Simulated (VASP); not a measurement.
Yb: hyperfine calculation (part 1 of 2)

The run: hyperfine calculation of Yb (Im-3m, 2 atoms in the cell). Method and program: Kohn-Sham DFT of a periodic cell, revPBE, VASP PAW PBE potentials, recommended, 4f in core, spin-polarised (VASP 6.6.1).

The structure derives from a Materials Project entry.

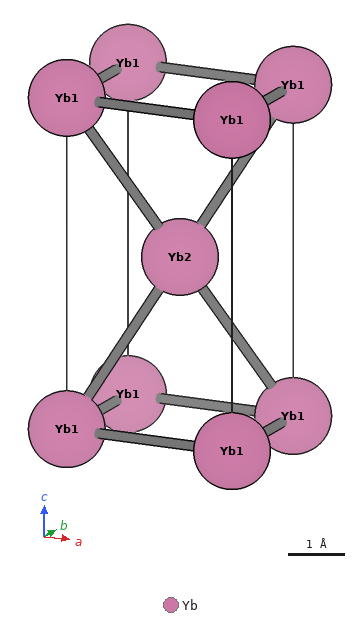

The input geometry (ball-and-stick view of the reduced cell, seen slightly off an axis; atoms are numbered from 1 in the order of the input). Near neighbours in the crystal (not all of them lie inside the picture): Yb has 8 Yb at 3.73 Å.

## INCAR
```
SYSTEM = Yb
PREC = Accurate
ENCUT = 520
EDIFF = 1E-6
ISMEAR = -1
SIGMA = 0.05
LREAL = .False.
LASPH = .True.
NELM = 150
ALGO = Normal
ISIF = 2
LWAVE = .False.
LCHARG = .False.
ISPIN = 2
MAGMOM = 1 -1
LORBIT = 11
LMAXMIX = 6
GGA = RE
LHYPERFINE = .True.
```

## KPOINTS
```
Automatic mesh
0
Gamma
  9 5 9
  0 0 0
```

## POSCAR
```
Yb
1.0
    0.0000000000      0.0000000000      4.3029660000
    4.3029660000     -4.3029660000      0.0000000000
    2.1514830000      2.1514830000     -2.1514830000
Yb
2
Direct
    0.0000000000      0.0000000000      0.0000000000
    0.5000000000      0.5000000000      0.0000000000
```

Machine: 1 thread of Intel Xeon (Granite Rapids), 128 GiB of memory available, shared host.

Command:
```bash
cat potpaw_PBE.64/Yb_2/POTCAR > POTCAR
mpirun -np 1 vasp_std > vasp.out
```

## OSZICAR
```
N       E                     dE             d eps       ncg     rms          rms(c)
DAV:   1     0.323645035928E+02    0.32365E+02   -0.77520E+03  3656   0.117E+03
DAV:   2    -0.131860548677E+01   -0.33683E+02   -0.32637E+02  3864   0.202E+02
DAV:   3    -0.219052096634E+01   -0.87192E+00   -0.83066E+00  4592   0.225E+01
DAV:   4    -0.220541215342E+01   -0.14891E-01   -0.14824E-01  4112   0.309E+00
DAV:   5    -0.220569464333E+01   -0.28249E-03   -0.28245E-03  4408   0.390E-01    0.120E+01
DAV:   6    -0.237799641473E+01   -0.17230E+00   -0.12786E-01  3776   0.280E+00    0.680E+00
DAV:   7    -0.246778065707E+01   -0.89784E-01   -0.30430E-01  4088   0.282E+00    0.342E+00
DAV:   8    -0.248355133824E+01   -0.15771E-01   -0.47493E-02  3792   0.128E+00    0.544E-01
DAV:   9    -0.248399805074E+01   -0.44671E-03   -0.85764E-03  3976   0.791E-01    0.788E-02
DAV:  10    -0.248407272428E+01   -0.74674E-04   -0.69498E-04  4096   0.261E-01    0.392E-02
DAV:  11    -0.248408356502E+01   -0.10841E-04   -0.68231E-05  4116   0.937E-02    0.215E-02
DAV:  12    -0.248409350084E+01   -0.99358E-05   -0.28148E-05  3996   0.565E-02    0.103E-02
DAV:  13    -0.248409488868E+01   -0.13878E-05   -0.73975E-06  3908   0.216E-02    0.239E-03
DAV:  14    -0.248409522154E+01   -0.33286E-06   -0.92742E-07  2724   0.774E-03
   1 F= -.24840952E+01 E0= -.24763480E+01  d E =-.154944E-01  mag=     0.0000
```

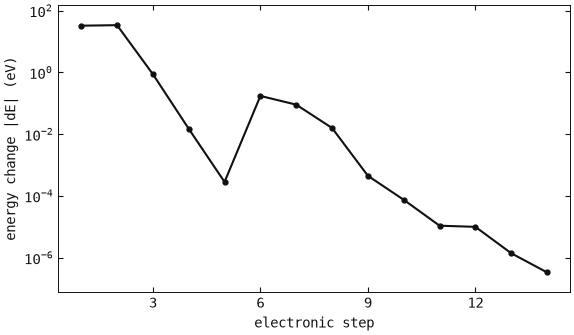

Convergence of the self-consistent field: energy change |dE| against the electronic step. It takes 14 electronic steps. The density is held fixed in the first few steps, and dE rises again when its update begins.

## Parts of OUTCAR
```
SYSTEM = Yb
   PREC = Accurate
   ENCUT = 520
   EDIFF = 1E-6
   ISMEAR = -1
   LREAL = .False.
   LASPH = .True.
   NELM = 150
   ISIF = 2
   ISPIN = 2
   LORBIT = 11
   GGA = RE

 ion  position               nearest neighbor table
   1  0.000  0.000  0.000-   2 3.73   2 3.73   2 3.73   2 3.73
   2  0.500  0.500  0.000-   1 3.73   1 3.73   1 3.73   1 3.73

  LATTYP: Found a base centered orthorhombic cell.
 ALAT       =     4.3029660000
 B/A-ratio  =     1.4142135624
 C/A-ratio  =     1.4142135624

  Lattice vectors:

 A1 = (  -2.1514830000,  -2.1514830000,  -2.1514830000)
 A2 = (   2.1514830000,   2.1514830000,  -2.1514830000)
 A3 = (   4.3029660000,  -4.3029660000,   0.0000000000)

Analysis of symmetry for initial positions (statically):
=====================================================================
 Subroutine PRICEL returns following result:

  LATTYP: Found a body centered cubic cell.
 ALAT       =     4.3029660000

  Lattice vectors:

 A1 = (  -2.1514830000,  -2.1514830000,   2.1514830000)
 A2 = (   2.1514830000,  -2.1514830000,  -2.1514830000)
 A3 = (   2.1514830000,   2.1514830000,   2.1514830000)

   2 primitive cells build up your supercell.

 Routine SETGRP: Setting up the symmetry group for a
 base centered orthorhombic supercell.

 Subroutine GETGRP returns: Found  8 space group operations
 (whereof  8 operations were pure point group operations)
 out of a pool of  8 trial point group operations.

The static configuration has the point symmetry D_2h.

Analysis of symmetry for dynamics (positions and initial velocities):
=====================================================================
 Subroutine PRICEL returns following result:

  LATTYP: Found a body centered cubic cell.
 ALAT       =     4.3029660000

  Lattice vectors:

 A1 = (  -2.1514830000,  -2.1514830000,   2.1514830000)
 A2 = (   2.1514830000,  -2.1514830000,  -2.1514830000)
 A3 = (   2.1514830000,   2.1514830000,   2.1514830000)

   2 primitive cells build up your supercell.

 Routine SETGRP: Setting up the symmetry group for a
 base centered orthorhombic supercell.

 Subroutine GETGRP returns: Found  8 space group operations
 (whereof  8 operations were pure point group operations)
 out of a pool of  8 trial point group operations.

The dynamic configuration has the point symmetry D_2h.

Analysis of structural, dynamic, and magnetic symmetry:
=====================================================================
 Subroutine PRICEL returns following result:

  LATTYP: Found a body centered cubic cell.
 ALAT       =     4.3029660000

  Lattice vectors:

 A1 = (  -2.1514830000,  -2.1514830000,   2.1514830000)
 A2 = (   2.1514830000,  -2.1514830000,  -2.1514830000)
 A3 = (   2.1514830000,   2.1514830000,   2.1514830000)

   2 primitive cells build up your supercell.

 Routine SETGRP: Setting up the symmetry group for a
 base centered orthorhombic supercell.

 Subroutine GETGRP returns: Found  8 space group operations
 (whereof  8 operations were pure point group operations)
 out of a pool of  8 trial point group operations.

The overall configuration has the point symmetry D_2h.

 Subroutine INISYM returns: Found  8 space group operations
 (whereof  8 operations are pure point group operations),
 and found     2 'primitive' translations

----------------------------------------------------------------------------------------

                                     Primitive cell

  volume of cell :      39.8358

  direct lattice vectors                    reciprocal lattice vectors
    -2.151483000 -2.151483000  2.151483000    -0.000000000 -0.232397839  0.232397839
     2.151483000 -2.151483000 -2.151483000     0.232397839 -0.232397839 -0.000000000
     2.151483000  2.151483000  2.151483000     0.232397839 -0.000000000  0.232397839

  length of vectors
     3.726477868  3.726477868  3.726477868     0.328660176  0.328660176  0.328660176

  position of ions in fractional coordinates (direct lattice)
     0.000000000  0.000000000  0.000000000

  ion indices of the primitive-cell ions
   primitive index   ion index
                 1           1

----------------------------------------------------------------------------------------

 KPOINTS: Automatic mesh

Automatic generation of k-mesh.
 Grid dimensions read from file:
 generate k-points for:    9    5    9

 Generating k-lattice:

  Cartesian coordinates                     Fractional coordinates (reciprocal lattice)
     0.012910991  0.012910991  0.025821982     0.111111111  0.000000000  0.000000000
     0.023239784 -0.023239784  0.000000000     0.000000000  0.200000000  0.000000000
     0.025821982  0.025821982  0.000000000     0.000000000  0.000000000  0.111111111

  Length of vectors
     0.031625340  0.032866018  0.036517797

  Shift w.r.t. Gamma in fractional coordinates (k-lattice)
     0.000000000  0.000000000  0.000000000

 Subroutine IBZKPT returns following result:
 ===========================================

 Found     75 irreducible k-points:

 Following reciprocal coordinates:
            Coordinates               Weight
  0.000000  0.000000  0.000000      1.000000
  0.111111  0.000000  0.000000      4.000000
  0.222222  0.000000  0.000000      4.000000
  0.333333  0.000000  0.000000      4.000000
  0.444444  0.000000  0.000000      4.000000
  0.000000  0.200000  0.000000      2.000000
  0.111111  0.200000  0.000000      8.000000
  0.222222  0.200000 -0.000000      8.000000
  0.333333  0.200000  0.000000      8.000000
  0.444444  0.200000 -0.000000      8.000000
  0.000000  0.400000  0.000000      2.000000
  0.111111  0.400000 -0.000000      8.000000
  0.222222  0.400000  0.000000      8.000000
  0.333333  0.400000  0.000000      8.000000
  0.444444  0.400000 -0.000000      8.000000
  0.000000  0.000000  0.111111      2.000000
  0.111111  0.000000  0.111111      4.000000
  0.222222  0.000000  0.111111      4.000000
  0.333333  0.000000  0.111111      4.000000
  0.444444  0.000000  0.111111      4.000000
 -0.444444  0.000000  0.111111      4.000000
 -0.333333  0.000000  0.111111      4.000000
 -0.222222  0.000000  0.111111      2.000000
  0.000000  0.200000  0.111111      4.000000
 [... further k-points ...]
   k-points           NKPTS =     75   k-points in BZ     NKDIM =     75   number of bands    NBANDS=     12
   number of dos      NEDOS =    301   number of ions     NIONS =      2
   total plane-waves  NPLWV =  43008
   dimension x,y,z NGX =    32 NGY =   48 NGZ =   28
   dimension x,y,z NGXF=    64 NGYF=   96 NGZF=   56
   ions per type =               2
   NGX,Y,Z   is equivalent  to a cutoff of  12.36, 13.11, 12.49 a.u.
   NGXF,Y,Z  is equivalent  to a cutoff of  24.73, 26.23, 24.98 a.u.
 SYSTEM =  Yb
   PREC   = accura    normal or accurate (medium, high low for compatibility)
   ISTART =      0    job   : 0-new  1-cont  2-samecut
   ICHARG =      2    charge: 1-file 2-atom 10-const
   ISPIN  =      2    spin polarized calculation?
   LNONCOLLINEAR =      F non collinear calculations
   LSORBIT =      F    spin-orbit coupling
   LASPH  =      T    aspherical Exc in radial PAW
   ENCUT  =  520.0 eV  38.22 Ry    6.18 a.u.   8.00 11.31  6.93*2*pi/ulx,y,z
   NELM   =    150;   NELMIN=  2; NELMDL= -5     # of ELM steps
   EDIFF  = 0.1E-05   stopping-criterion for ELM
   LREAL  =      F    real-space projection
   EDIFFG = 0.1E-04   stopping-criterion for IOM
   NSW    =      0    number of steps for IOM
   IBRION =     -1    ionic relax: 0-MD 1-quasi-New 2-CG
   NFREE  =      0    steps in history (QN), initial steepest desc. (CG)
   ISIF   =      2    stress and relaxation
   ISYM   =      2    0-nonsym 1-usesym 2-fastsym
   POTIM  = 0.5000    time-step for ionic-motion
   TEBEG  =    0.0;   TEEND  =   0.0 temperature during run
   PSTRESS=    0.0 pullay stress
   NELECT =      16.0000    total number of electrons
   NUPDOWN=      -1.0000    fix difference up-down
   EMIN   =  10.00;   EMAX   =-10.00  energy-range for DOS
   EFERMI =   0.00;   METHOD = LEGACY
   ISMEAR =    -1;   SIGMA  =   0.05  broadening in eV -4-tet -1-fermi 0-gaus
   EFERMI_NEDOS =   21; number of points for ismear=-14 and -15
   IALGO  =     38    algorithm
   IMIX   =      4    mixing-type and parameters
     AMIX     =   0.40;   BMIX     =  1.00
     AMIX_MAG =   1.60;   BMIX_MAG =  1.00
  volume/ion in A,a.u.               =      39.84       268.83
  Fermi-wavevector in a.u.,A,eV,Ry     =   0.958695  1.811670 12.505049  0.919095
  Thomas-Fermi vector in A             =   2.087825
   LORBIT       =     11    0 simple, 1 ext, 2 COOP (PROOUT), +10 PAW based schemes
   GGA     = RE    functional components
   LHFCALC =     F    Hartree Fock is set to
   AEXX    =    0.0000 exact exchange contribution
   IVDW    =     0    specifies the selected vdW correction
   LEPSILON=     F    determine dielectric tensor
   LRPA    =     F    only Hartree local field effects (RPA)
 spin polarized calculation
  energy-cutoff  :      520.00
  volume of cell :       79.67
 maximum number of plane-waves:      2169
   NGX = 17   NGY = 23   NGZ = 13

 number of electron      16.0000000 magnetization      -0.0000000

 number of electron      16.0000000 magnetization       0.0000000
```

Time and hardware: the VASP run behind this (2 atoms in its input) took 2.1 min on one MPI rank of Intel Xeon 6975P-C (Granite Rapids). The machine was shared with other jobs, which can slow a run.
